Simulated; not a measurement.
# Neighbours in LaB₆, shell by shell

LaB₆ (space group Pm3̄m, No. 221); a = 4.123 Å. The picture shows the structure after relaxing cell and atoms with PBE with D3(BJ) dispersion.

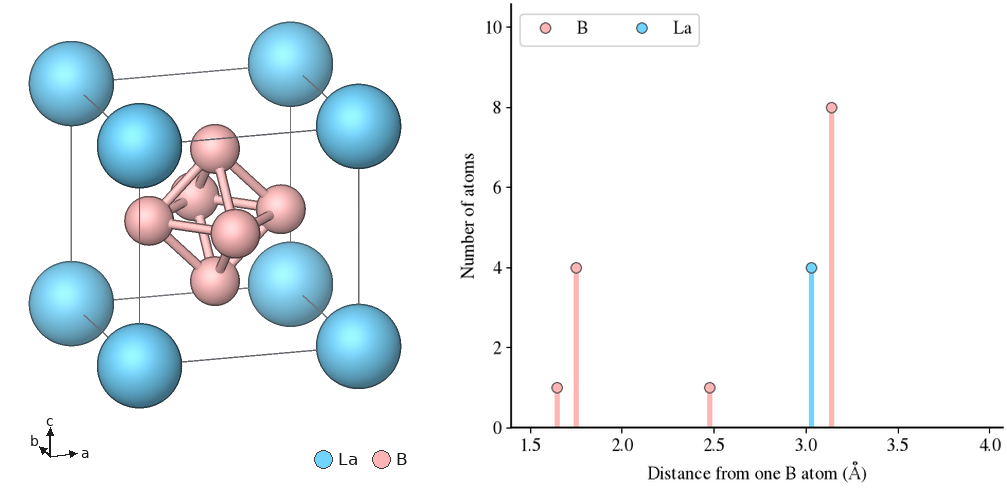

Counting outward from one B, the atoms come in shells: 1 B at 1.65 Å, 4 B at 1.75 Å, 1 B at 2.48 Å and 4 La at 3.03 Å. These are the distances at which a pair distribution function of the crystal peaks. The nearest atoms are B themselves.

| distance (Å) | element | atoms |
| --- | --- | --- |
| 1.645 | B | 1 |
| 1.752 | B | 4 |
| 2.478 | B | 1 |
| 3.029 | La | 4 |
| 3.139 | B | 8 |

Measured cost: 5.9 s on 8 threads of Intel Xeon at 2.70GHz, shared host (cell relaxation, PBE+D3(BJ), LaB6, 7 atoms, k-mesh 8×8×8, cutoff 420 eV).
